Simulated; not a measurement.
# Infrared lines of CsCdBr₃

CsCdBr₃, cubic, space group Pm3̄m (No. 221), a = 5.376 Å. Zone-centre modes computed with LDA by linear response (a plane-wave cutoff of 1279 eV and 4 × 4 × 4 k-points). Each line is drawn with a width of 8 cm⁻¹, chosen for the plot; the lines are those of transverse modes, and the longitudinal ones of polar modes lie higher.

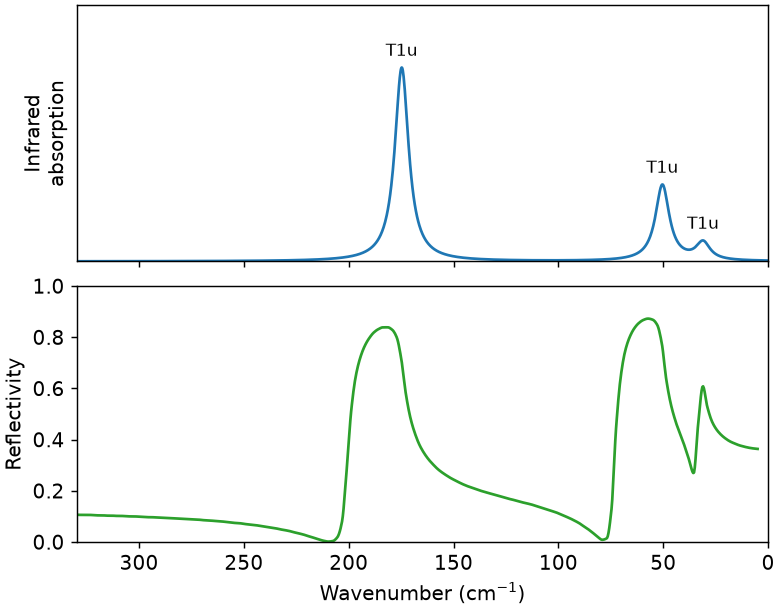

Of the 15 modes at the zone centre three are acoustic. The other 12 lie at four frequencies. The strongest infrared line is the T1u one at 174.7 cm⁻¹. No mode appears in both spectra, as must be in a crystal with inversion symmetry. The mode at 42 cm⁻¹ has next to no strength in either spectrum. The vibrations raise the dielectric constant from 4.60 (electrons alone) to 16.13. More than 80 % of the light is reflected from about 50 to 65 cm⁻¹ and from about 175 to 190 cm⁻¹: reststrahlen bands. The reflectivity treats each mode as an oscillator whose damping is assumed to be 2 % of its frequency.

| frequency (cm⁻¹) | modes | symmetry | infrared (strongest = 100) |
| --- | --- | --- | --- |
| 31.0 | 3 | T1u | 9.1 |
| 41.5 | 3 | T2u | 0 |
| 50.4 | 3 | T1u | 39 |
| 174.7 | 3 | T1u | 100 |

Run time: 4.6 min on 8 threads of Arm Neoverse V2, shared host (DFPT phonons and Raman tensors, LDA, CsCdBr3, 5 atoms, k-mesh 4×4×4, cutoff 1278.9 eV).
